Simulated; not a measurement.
**SnO2 (P4_2/mnm): O_i (4-fold void), q = 0**

One charge state (0) of a self-interstitial in SnO2 (P4_2/mnm), run in a cell of 72 host atoms with 1 O put in.

Program: an electronic-structure code. Level of theory: plane-wave PAW DFT, PBEsol; relaxation and single points of a defect supercell. Results are calculated unless marked as measured.

## 1. Starting point

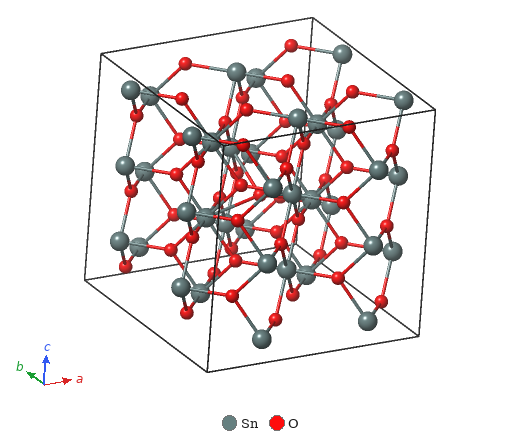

The starting structure, seen slightly off an axis (tin teal, oxygen red). Some periodic images of atoms are drawn too.

The cell holds 73 atoms: 24 Sn and 49 O. Its edges and angles: a = 9.537 Å, b = 9.538 Å, c = 9.634 Å, α = 90.0°, β = 90.0°, γ = 90.0°. It derives from SnO2 (space group P4_2/mnm). Nearest the centre at fractional (0.250, 0.000, 0.727): O73 at 0.00 Å, O15 at 1.82 Å, O36 at 1.82 Å, O35 at 2.01 Å, O16 at 2.01 Å, Sn14 at 2.45 Å, Sn50 at 2.45 Å, Sn31 at 2.60 Å.

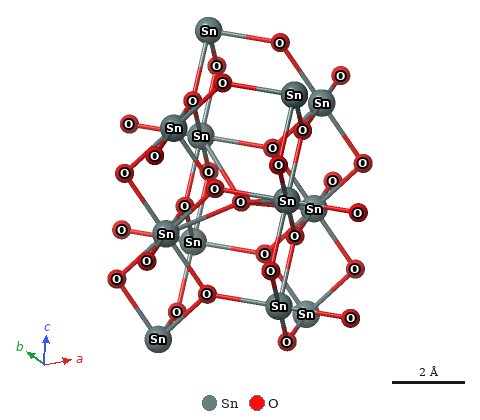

The atoms within 5 Å of the centre.

Coordinates:

```xyz
73
Lattice="9.5366 0.0000 0.0000 0.0000 9.5379 0.0000 0.0000 0.0000 9.6341" Properties=species:S:1:pos:R:3 pbc="T T T"
Sn    2.3841    2.3845    1.6057
Sn    0.0000    0.0000    0.0000
O     1.4603    1.4609    0.0000
O     3.8444    0.9235    1.6057
O     0.9239    3.8454    1.6057
O     3.3080    3.3080    0.0000
Sn    2.3841    2.3845    4.8171
Sn    0.0000    0.0000    3.2114
O     1.4603    1.4609    3.2114
O     3.8444    0.9235    4.8171
O     0.9239    3.8454    4.8171
O     3.3080    3.3080    3.2114
Sn    2.3841    2.3845    8.0284
Sn    0.0000    0.0000    6.4228
O     1.4603    1.4609    6.4228
O     3.8444    0.9235    8.0284
O     0.9239    3.8454    8.0284
O     3.3080    3.3080    6.4228
Sn    2.3841    7.1534    1.6057
Sn    0.0000    4.7689    0.0000
O     1.4603    6.2299    0.0000
O     3.8444    5.6925    1.6057
O     0.9239    8.6143    1.6057
O     3.3080    8.0770    0.0000
Sn    2.3841    7.1534    4.8171
Sn    0.0000    4.7689    3.2114
O     1.4603    6.2299    3.2114
O     3.8444    5.6925    4.8171
O     0.9239    8.6143    4.8171
O     3.3080    8.0770    3.2114
Sn    2.3841    7.1534    8.0284
Sn    0.0000    4.7689    6.4228
O     1.4603    6.2299    6.4228
O     3.8444    5.6925    8.0284
O     0.9239    8.6143    8.0284
O     3.3080    8.0770    6.4228
Sn    7.1524    2.3845    1.6057
Sn    4.7683    0.0000    0.0000
O     6.2286    1.4609    0.0000
O     8.6127    0.9235    1.6057
O     5.6921    3.8454    1.6057
O     8.0763    3.3080    0.0000
Sn    7.1524    2.3845    4.8171
Sn    4.7683    0.0000    3.2114
O     6.2286    1.4609    3.2114
O     8.6127    0.9235    4.8171
O     5.6921    3.8454    4.8171
O     8.0763    3.3080    3.2114
Sn    7.1524    2.3845    8.0284
Sn    4.7683    0.0000    6.4228
O     6.2286    1.4609    6.4228
O     8.6127    0.9235    8.0284
O     5.6921    3.8454    8.0284
O     8.0763    3.3080    6.4228
Sn    7.1524    7.1534    1.6057
Sn    4.7683    4.7689    0.0000
O     6.2286    6.2299    0.0000
O     8.6127    5.6925    1.6057
O     5.6921    8.6143    1.6057
O     8.0763    8.0770    0.0000
Sn    7.1524    7.1534    4.8171
Sn    4.7683    4.7689    3.2114
O     6.2286    6.2299    3.2114
O     8.6127    5.6925    4.8171
O     5.6921    8.6143    4.8171
O     8.0763    8.0770    3.2114
Sn    7.1524    7.1534    8.0284
Sn    4.7683    4.7689    6.4228
O     6.2286    6.2299    6.4228
O     8.6127    5.6925    8.0284
O     5.6921    8.6143    8.0284
O     8.0763    8.0770    6.4228
O     2.3841    0.0000    7.0045
```

Known beforehand: the electronic dielectric constant, (4.60, 4.60, 4.91), and the static one, (13.48, 13.48, 10.41), from a response run on this crystal (DFPT, PBEsol) at that run's own cell.

The cell's shortest repeat is 9.5 Å.

The total moment is held at 2 μB.

## 2. Relaxing the atoms, PBEsol

Random displacements of about 0.05 Å break the site symmetry at the start, so that the relaxation can reach a distorted minimum if there is one. Forces are taken at one point at (¼, ¼, ¼). The moment is locked at 2 μB to get this spin state; other moments, where tried, are runs of their own.

File q0_M2.relax/input.yaml:

```yaml
crystal:
  lattice:
    - [4.76829321, 0.0, 0.0]
    - [0.0, 4.76893569, 0.0]
    - [0.0, 0.0, 3.21137958]
  atoms:
    - { symbol: Sn, position: [0.5, 0.5, 0.5] }
    - { symbol: Sn, position: [0.0, 0.0, 0.0] }
    - { symbol: O, position: [0.3062512, 0.30634092, 0.0] }
    - { symbol: O, position: [0.8062512, 0.19365908, 0.5] }
    - { symbol: O, position: [0.1937488, 0.80634092, 0.5] }
    - { symbol: O, position: [0.6937488, 0.69365908, 0.0] }
  supercell: [2, 2, 3]
  defects: [{ interstitial: { symbol: O, position: [0.25, 0.0, 0.727055] } }]
basis:
  ecutwfc: 420
  xc_grid: 2
hamiltonian:
  xc: pbesol
  pseudopotentials: { kind: paw, paw: { folder: soft_1 }, xc_functional: pbe }
kpoints:
  mp_grid: { grid: [1, 1, 1], shift: [0.25, 0.25, 0.25] }
magnetization:
  spin_polarized: true
  initial_magnetization: 2
  spin_locking: { lock_magnetization: hard }
scf:
  occupations: { method: fixed }
  max_iter: 60
output:
  forces: true
  charged_corrections: { epsilon: [4.6, 4.6, 4.91], static_epsilon: [13.48, 13.48, 10.41] }
relax:
  f_tol: 0.02
  max_steps: 80
  random_displacement: { amplitude: 0.05, seed: 641 }
checkpoint:
  write: "../q0_M2.relax.run"
  compress: false
  write_wavefunctions: true
  write_every: 100000
```

Run with:

```console
$ dft run input.yaml --threads 4 --pin off --max-ram 15073MiB --backend cpu --events-out ev --progress --plain --runs-dir out
```

Numbers of over 12 decimals in the logs are rounded to 6 here.

What it wrote:

```text
[... repeated set-up lines and file paths are left out, and long positions are rounded to six places ...]
Engine: dft, aarch64-unknown-linux-gnu
Pseudopotentials: kind: paw
Pseudopotential: Sn, paw, valence charge 14, recommended cutoff 420 eV (normal), soft_1/Sn.paw
Pseudopotential: O, paw, valence charge 6, recommended cutoff 420 eV (normal), soft_1/O.paw
Functional definition: PBEsol
  exchange = pbesol_x
  correlation = pbesol_c
Crystal: 73 atoms, lattice volume = 876.309 Å³
Basis set: ecut = 420 eV, 17113 PW (Γ), exchange–correlation on 128×128×144 points (8 copies of the dense FFT grid, shifted against one another)
Bands: 389, of which v1, the nominal top of the filled ones, is band 315 counted from 1 (314 counted from 0)
Symmetry: 1 space group operations
k-points: 1
Non-local potential: Sn, projectors of the file, l = 0: 2, l = 1: 2, l = 2: 2, l = 3: 1
Non-local potential: O, projectors of the file, l = 0: 2, l = 1: 2, l = 2: 1
PAW form: soft (Blöchl's): semilocal exchange-correlation on the pseudo side does not see the compensation charge
PAW frozen core: Sn, regenerated for the run's functional, and the local potential with it (the file was generated under x = pbe(κ = 0.804, μ = 0.219515), c = pbe(β = 0.066725))
PAW frozen core: O, regenerated for the run's functional, and the local potential with it (the file was generated under x = pbe(κ = 0.804, μ = 0.219515), c = pbe(β = 0.066725))
PAW one-centre angular grid: Sn, 590 points (default); XC on 64 Gauss nodes
PAW one-centre angular grid: O, 110 points (default); XC on 64 Gauss nodes
Initial density: superposition of atomic densities (chi_scale 0.1, normalization cell, long waves kept (reshape's long-wave potential 0.25 eV rms))
Starting moments: Σ|m| = 2 μB on 73 of 73 sites
Initial wavefunctions: pseudopotential atomic-orbital guess
Functional: x = pbesol(κ = 0.804, μ = 0.123457), c = pbesol(β = 0.046)
SCF iter   1: F=—  HF=-170280.331706 eV  |F-HF|=—  |Δ(HF+E_count)|=         —  Δρ=4.90e-2 (↑3.92e-2 ↓4.90e-2)  dr2=9.14e1  dr2_m=6.28e-1  M=2.000 μB ∫|m|=2.021 μB  β_m=0.30  ethr=3.10e-3  ⟨swp⟩=4.0  Hψ=2512  notcnv=0  defer=140
preconditioner: auto → Resta (q_TF=auto, 2.582 Å⁻¹)  ε∞=3.5  [insulator: Δε(μ)=0.118 eV  Ē_g=19.819 eV  n_scr=250 (ndim 8)  ℏωp=31.5 eV  f_vac=0.000  ε∞_Penn≈3.5]
spin=Collinear: Resta preconditioning applied to the charge; magnetization (m = ρ↑ − ρ↓) channel mixes plain (no charge-response kernel on spin).
SCF iter   2: F=—  HF=-170272.971296 eV  |F-HF|=—  |Δ(HF+E_count)|=    7.36e0  Δρ=3.62e-2 (↑3.62e-2 ↓2.85e-2)  dr2=2.69e1  dr2_m=9.03e-1  M=2.000 μB ∫|m|=2.085 μB  β_m=0.30  ethr=3.10e-3  ⟨swp⟩=3.5  Hψ=1490  notcnv=0  defer=141
SCF iter   3: F=—  HF=-170270.043873 eV  |F-HF|=—  |Δ(HF+E_count)|=    2.93e0  Δρ=2.03e-2 (↑1.93e-2 ↓2.03e-2)  dr2=8.21e0  dr2_m=3.26e-1  M=2.000 μB ∫|m|=2.020 μB  β_m=0.41  ethr=3.10e-3  ⟨swp⟩=3.0  Hψ=1243  notcnv=0  defer=142
SCF iter   4: F=—  HF=-170269.127334 eV  |F-HF|=—  |Δ(HF+E_count)|=   9.17e-1  Δρ=1.10e-2 (↑1.10e-2 ↓1.08e-2)  dr2=2.44e0  dr2_m=2.22e-1  M=2.000 μB ∫|m|=2.037 μB  β_m=0.42  ethr=1.30e-3  ⟨swp⟩=2.0  Hψ=1144  notcnv=0  defer=142
SCF iter   5: F=—  HF=-170268.854169 eV  |F-HF|=—  |Δ(HF+E_count)|=   2.73e-1  Δρ=6.34e-3 (↑6.34e-3 ↓4.66e-3)  dr2=2.83e-1  dr2_m=1.28e-1  M=2.000 μB ∫|m|=2.054 μB  β_m=0.47  ethr=3.87e-4  ⟨swp⟩=2.0  Hψ=1276  notcnv=0  defer=142
SCF iter   6: F=—  HF=-170268.904876 eV  |F-HF|=—  |Δ(HF+E_count)|=   5.07e-2  Δρ=9.40e-3 (↑9.40e-3 ↓2.65e-3)  dr2=5.41e-1  dr2_m=2.22e-1  M=2.000 μB ∫|m|=2.074 μB  β_m=0.50  ethr=4.49e-5  ⟨swp⟩=2.0  Hψ=943  notcnv=0  defer=144
SCF iter   7: F=—  HF=-170269.115244 eV  |F-HF|=—  |Δ(HF+E_count)|=   2.10e-1  Δρ=1.54e-2 (↑1.54e-2 ↓2.98e-3)  dr2=3.43e0  dr2_m=4.09e-1  M=2.000 μB ∫|m|=2.079 μB  β_m=0.50  ethr=4.49e-5  ⟨swp⟩=3.5  Hψ=1814  notcnv=0  defer=144  recentre
SCF iter   8: F=—  HF=-170268.921358 eV  |F-HF|=—  |Δ(HF+E_count)|=   1.94e-1  Δρ=1.55e-3 (↑1.55e-3 ↓8.22e-4)  dr2=4.20e-2  dr2_m=3.45e-3  M=2.000 μB ∫|m|=2.065 μB  β_m=0.46  ethr=4.49e-5  ⟨swp⟩=3.0  Hψ=1380  notcnv=0  defer=144
SCF iter   9: F=—  HF=-170268.920366 eV  |F-HF|=—  |Δ(HF+E_count)|=   9.92e-4  Δρ=4.08e-4 (↑4.08e-4 ↓3.99e-4)  dr2=2.40e-3  dr2_m=7.03e-4  M=2.000 μB ∫|m|=2.068 μB  β_m=0.55  ethr=6.67e-6  ⟨swp⟩=2.0  Hψ=750  notcnv=0  defer=144
SCF iter  10: F=—  HF=-170268.922298 eV  |F-HF|=—  |Δ(HF+E_count)|=   1.93e-3  Δρ=3.91e-4 (↑3.91e-4 ↓2.12e-4)  dr2=1.74e-3  dr2_m=3.25e-4  M=2.000 μB ∫|m|=2.068 μB  β_m=0.67  ethr=3.81e-7  ⟨swp⟩=2.0  Hψ=1272  notcnv=0  defer=142
SCF iter  11: F=—  HF=-170268.922520 eV  |F-HF|=—  |Δ(HF+E_count)|=   2.22e-4  Δρ=1.75e-4 (↑1.51e-4 ↓1.75e-4)  dr2=6.23e-4  dr2_m=5.99e-5  M=2.000 μB ∫|m|=2.069 μB  β_m=0.60  ethr=2.76e-7  ⟨swp⟩=2.0  Hψ=984  notcnv=0  defer=142
SCF iter  12: F=—  HF=-170268.922526 eV  |F-HF|=—  |Δ(HF+E_count)|=   6.23e-6  Δρ=5.25e-5 (↑3.16e-5 ↓5.25e-5)  dr2=2.37e-5  dr2_m=9.46e-6  M=2.000 μB ∫|m|=2.070 μB  β_m=0.70  ethr=9.89e-8  ⟨swp⟩=2.0  Hψ=1102  notcnv=0  defer=142
SCF iter  13: F=—  HF=-170268.922537 eV  |F-HF|=—  |Δ(HF+E_count)|=   1.07e-5  Δρ=2.71e-5 (↑2.71e-5 ↓2.00e-5)  dr2=9.43e-6  dr2_m=2.31e-6  M=2.000 μB ∫|m|=2.070 μB  β_m=0.69  ethr=1.59e-9  ⟨swp⟩=4.0  Hψ=2338  notcnv=0
SCF iter  14: F=-170268.922536 eV  HF=-170268.922537 eV  |F-HF|=9.38e-7  |Δ(HF+E_count)|=   6.48e-7  Δρ=9.47e-6 (↑9.47e-6 ↓8.17e-6)  dr2=1.33e-6  dr2_m=3.05e-7  M=2.000 μB ∫|m|=2.070 μB  ethr=1.50e-9  ⟨swp⟩=3.0  Hψ=1878  notcnv=0
SCF 1 converged in 14 iterations: F = -170268.922536 eV  dr2 = 1.33e-6
  greatest PAW one-centre occupation: 0.997 electrons in one spin orbital (limit 2), on the Sn atom at site 6 (counted from 0), in its partial waves of l = 2
relax step   1: F+E_penalty+E_count = -170268.92253649 eV  Δ(F+E_penalty+E_count) = +0.000e0 eV  max|allowed force component| = 3.996e0 eV/Å  Δτ_max = 0.0000 Å  (14 SCF iters, dr2 threshold 1.00e-5 eV, accepted)
[... the SCF cycles and remarks between the steps are left out from here to the last step ...]
relax step   2: F+E_penalty+E_count = -170272.20266288 eV  Δ(F+E_penalty+E_count) = -3.280e0 eV  max|allowed force component| = 2.617e0 eV/Å  Δτ_max = 0.1981 Å  (8 SCF iters, dr2 threshold 1.00e-4 eV, accepted)
relax step   3: F+E_penalty+E_count = -170273.15038962 eV  Δ(F+E_penalty+E_count) = -9.477e-1 eV  max|allowed force component| = 3.632e-1 eV/Å  Δτ_max = 0.1954 Å  (7 SCF iters, dr2 threshold 1.00e-4 eV, accepted)
relax step   4: F+E_penalty+E_count = -170273.25354588 eV  Δ(F+E_penalty+E_count) = -1.032e-1 eV  max|allowed force component| = 5.962e-1 eV/Å  Δτ_max = 0.2000 Å  (9 SCF iters, dr2 threshold 8.24e-6 eV, accepted)
relax step   5: F+E_penalty+E_count = -170273.27519226 eV  Δ(F+E_penalty+E_count) = -2.165e-2 eV  max|allowed force component| = 4.131e-1 eV/Å  Δτ_max = 0.2000 Å  (8 SCF iters, dr2 threshold 2.22e-5 eV, accepted)
relax step   6: F+E_penalty+E_count = -170273.30340593 eV  Δ(F+E_penalty+E_count) = -2.821e-2 eV  max|allowed force component| = 1.205e-1 eV/Å  Δτ_max = 0.0777 Å  (6 SCF iters, dr2 threshold 8.19e-5 eV, accepted)
relax step   7: F+E_penalty+E_count = -170273.27615417 eV  Δ(F+E_penalty+E_count) = +2.725e-2 eV  max|allowed force component| = 4.218e-1 eV/Å  Δτ_max = 0.2000 Å  (10 SCF iters, dr2 threshold 1.24e-6 eV, rejected (line search))
relax step   8: F+E_penalty+E_count = -170273.30900877 eV  Δ(F+E_penalty+E_count) = -5.603e-3 eV  max|allowed force component| = 5.158e-2 eV/Å  Δτ_max = 0.0860 Å  (10 SCF iters, accepted)
relax step   9: F+E_penalty+E_count = -170273.30960915 eV  Δ(F+E_penalty+E_count) = -6.004e-4 eV  max|allowed force component| = 2.098e-2 eV/Å  Δτ_max = 0.0050 Å  (7 SCF iters, accepted)
relax step  10: F+E_penalty+E_count = -170273.30915855 eV  Δ(F+E_penalty+E_count) = +4.506e-4 eV  max|allowed force component| = 5.137e-2 eV/Å  Δτ_max = 0.0149 Å  (8 SCF iters, rejected (line search))
SCF iter   1: F=—  HF=-170273.307059 eV  |F-HF|=—  |Δ(HF+E_count)|=         —  Δρ=7.04e-4 (↑4.17e-4 ↓7.04e-4)  dr2=1.22e-3  dr2_m=2.03e-3  M=2.000 μB ∫|m|=2.206 μB  β_m=0.30  ethr=1.51e-6  ⟨swp⟩=5.0  Hψ=1589  notcnv=0  defer=144
SCF iter   2: F=—  HF=-170273.307654 eV  |F-HF|=—  |Δ(HF+E_count)|=   5.95e-4  Δρ=4.76e-4 (↑3.15e-4 ↓4.76e-4)  dr2=3.33e-4  dr2_m=1.05e-3  M=2.000 μB ∫|m|=2.206 μB  β_m=0.56  ethr=1.94e-7  ⟨swp⟩=2.0  Hψ=1188  notcnv=0  defer=138
SCF iter   3: F=—  HF=-170273.308485 eV  |F-HF|=—  |Δ(HF+E_count)|=   8.31e-4  Δρ=2.61e-4 (↑1.04e-4 ↓2.61e-4)  dr2=7.62e-4  dr2_m=1.47e-4  M=2.000 μB ∫|m|=2.206 μB  β_m=0.49  ethr=5.28e-8  ⟨swp⟩=2.5  Hψ=1270  notcnv=0  defer=138
SCF iter   4: F=—  HF=-170273.308452 eV  |F-HF|=—  |Δ(HF+E_count)|=   3.31e-5  Δρ=3.13e-5 (↑2.24e-5 ↓3.13e-5)  dr2=8.33e-6  dr2_m=2.70e-6  M=2.000 μB ∫|m|=2.206 μB  β_m=0.60  ethr=5.28e-8  ⟨swp⟩=2.5  Hψ=1007  notcnv=0  defer=138
SCF iter   5: F=—  HF=-170273.309823 eV  |F-HF|=—  |Δ(HF+E_count)|=   1.37e-3  Δρ=1.75e-5 (↑9.88e-6 ↓1.75e-5)  dr2=4.51e-6  dr2_m=5.68e-7  M=2.000 μB ∫|m|=2.205 μB  β_m=0.59  ethr=1.32e-9  ⟨swp⟩=2.5  Hψ=1228  notcnv=0  defer=138
SCF iter   6: F=—  HF=-170273.309823 eV  |F-HF|=—  |Δ(HF+E_count)|=   3.00e-7  Δρ=6.95e-6 (↑4.40e-6 ↓6.95e-6)  dr2=8.11e-7  dr2_m=8.10e-8  M=2.000 μB ∫|m|=2.205 μB  β_m=0.53  ethr=7.16e-10  ⟨swp⟩=2.0  Hψ=982  notcnv=0  defer=138
iter 7 did not close the SCF: its close was put off for a magnetic moment that had not settled (scf_convergence_deferred on its scf_iter line)
SCF iter   7: F=-170273.309822 eV  HF=-170273.309822 eV  |F-HF|=1.21e-8  |Δ(HF+E_count)|=   6.04e-8  Δρ=2.14e-6 (↑1.94e-6 ↓2.14e-6)  dr2=5.99e-8  dr2_m=1.87e-8  M=2.000 μB ∫|m|=2.205 μB  β_m=0.71  ethr=1.59e-11  ⟨swp⟩=2.5  Hψ=2460  notcnv=0
SCF iter   8: F=-170273.309822 eV  HF=-170273.309823 eV  |F-HF|=2.65e-8  |Δ(HF+E_count)|=   3.17e-8  Δρ=1.39e-6 (↑1.01e-6 ↓1.39e-6)  dr2=3.85e-8  dr2_m=2.49e-9  M=2.000 μB ∫|m|=2.205 μB  ethr=9.51e-12  ⟨swp⟩=2.0  Hψ=1994  notcnv=0
SCF 11 converged in 8 iterations: F = -170273.309822 eV  dr2 = 3.85e-8
relax step  11: F+E_penalty+E_count = -170273.30982248 eV  Δ(F+E_penalty+E_count) = -2.133e-4 eV  max|allowed force component| = 9.818e-3 eV/Å  Δτ_max = 0.0064 Å  (8 SCF iters, accepted)
NSCF: frozen V_eff on 1 k-points
the band table was solved once a step of the walk had ended and its energy, with any forces and stress, was formed, with the checks that follow a solve (3344 applications of the Hamiltonian). They found nothing against the state; [...]
SCF converged after 8 iterations
Stability checked in part: among states of this total moment the steps that led to this state did not find it unstable. No probe was made; neither looks for a lower state of another moment (fixed_total_moment; see scf.lower_state_search)
Magnetization: 2.0000 μB (316.0000 up, 314.0000 down)
Absolute magnetization: 2.2093 μB (∫|ρ↑−ρ↓|, with the PAW one-centre terms)
Spin contamination: 0.0108 ħ² per cell (⟨S²⟩ above its minimum at these occupations)
Per-site moments (μB) at R_I (Å): [(-5.199862616493046e-5, 0.850058), (-0.000661478, 0.844509), (-0.00019493, 0.855773), [... 70 left out ...]
Free energy (F): -170273.309822 eV
Harris-Foulkes:  -170273.309823 eV  (|F-HF|=2.65e-8)
Internal energy: -170273.309822 eV  (E = F + TS)
E sigma→0 (E₀):  -170273.309822 eV
Fermi energy:    9.221559 (↑ 9.210485, ↓ 9.221559) eV
--- Per-component energies (eV) ---
  E_band       = -1533.236799
  E_kinetic    = 12349.001039
  E_local      = -38260.580522  (includes V_loc(G=0)·N_el)
  E_nonlocal   = 6125.801412
  E_hartree    = 17321.083619
  E_xc         = -6432.175481
  E_vxc        = -6353.108761  (∫ρ·V_xc dr)
  E_paw        = -110906.596713  (= ΣΔE_a)
  E_vpaw       = -10036.560982  (= ΣTr[D̂ρ^β])
  E_aug_tail   = 0.047338  (compensation charges beyond the density's cutoff)
  E_ewald      = -50478.455772
  E_core_change = 8.565257  (= ΣΔE_core)
  E_smearing   = -0.000000  (= −TS)
  E_closure    = 0.000000  (closes the sum)
  Σ components = -170273.309822   (vs F -170273.309822, Δ=0.00e0)
--- Forces (eV/Å), atoms counted from 1 ---
  atom   1  Sn     0.00234141    -0.00103098    -0.00244758
  atom   2  Sn    -0.00054356     0.00057602     0.00981791
  [... 10 atoms left out ...]
  atom  13  Sn     0.00114913     0.00059965    -0.00178129
  atom  14  Sn    -0.00521770    -0.00357252    -0.00658057
  atom  15  O      0.00222908    -0.00156605     0.00577253
  atom  16  O      0.00064552    -0.00224539     0.00078437
  [... 12 atoms left out ...]
  atom  29  O      0.00203895    -0.00216933    -0.00485760
  [... 1 atom left out ...]
  atom  31  Sn     0.00058554    -0.00095081    -0.00333498
  [... 3 atoms left out ...]
  atom  35  O     -0.00151129     0.00619506    -0.00109363
  atom  36  O     -0.00048784     0.00961562     0.00081648
  [... 13 atoms left out ...]
  atom  50  Sn    -0.00121180    -0.00057719     0.00536180
  [... 22 atoms left out ...]
  atom  73  O      0.00713774    -0.00712193     0.00250563
  max |Σ_I F_I| component: 3.71e-5 eV/Å
--- Band table (eV) ---
  k-point 0 ↑: bands = ["-11.7183", "-11.6905", "-11.6763", "-11.6537", [... 381 left out ...] "19.9671", "20.0303", "20.0848", "20.1226"]
  k-point 0 ↓: bands = ["-11.7138", "-11.6774", "-11.6707", "-11.6453", [... 381 left out ...] "19.9731", "20.0439", "20.1013", "20.1368"]
--- Relaxed structure (11 steps of the walk, 9 accepted, 0 SCFs on fresh bases) ---
  F+E_penalty+E_count = -170273.30982248 eV   max|allowed force component| = 9.818e-3 eV/Å
  atoms:
    - { symbol: Sn, position: [0.248672, 0.249248, 0.165561] }
    - { symbol: Sn, position: [-0.003273, 0.001413, 0.003645] }
    [... 10 atoms left out ...]
    - { symbol: Sn, position: [0.252079, 0.252016, 0.832216] }
    - { symbol: Sn, position: [0.003148, -0.003613, 0.665982] }
    - { symbol: O, position: [0.133206, 0.182065, 0.663371] }
    - { symbol: O, position: [0.420007, 0.112725, 0.834333] }
    [... 12 atoms left out ...]
    - { symbol: O, position: [0.094548, 0.897992, 0.495417] }
    [... 1 atom left out ...]
    - { symbol: Sn, position: [0.250262, 0.747305, 0.834581] }
    [... 3 atoms left out ...]
    - { symbol: O, position: [0.064516, 0.867320, 0.850754] }
    - { symbol: O, position: [0.368082, 0.827897, 0.663272] }
    [... 13 atoms left out ...]
    - { symbol: Sn, position: [0.503760, 0.002629, 0.667971] }
    [... 22 atoms left out ...]
    - { symbol: O, position: [0.213821, -0.022110, 0.733885] }
```

Run time: 6.4 min. Hardware: 4 threads of Arm Neoverse V2, shared host; peak memory 3.7 GiB; 25 min of CPU time.

(Part 1 of 2 ends here.)

[Logs are printed without paths, hosts, clocks, repeated set-up lines and the standing remarks that a program may print on its own settings, such as how far it seeks lower states.]

[Hosts, paths, dates, database ids (printed as entryN), source tags and the programs' standing remarks are cut or masked in the printed files.]

[A defect's name tells the site on which it was built; relaxed atoms can leave that site.]

[For some hosts the program warned that the k-mesh of the response run may be too coarse for force constants and the static dielectric constant; such warnings are not shown here.]
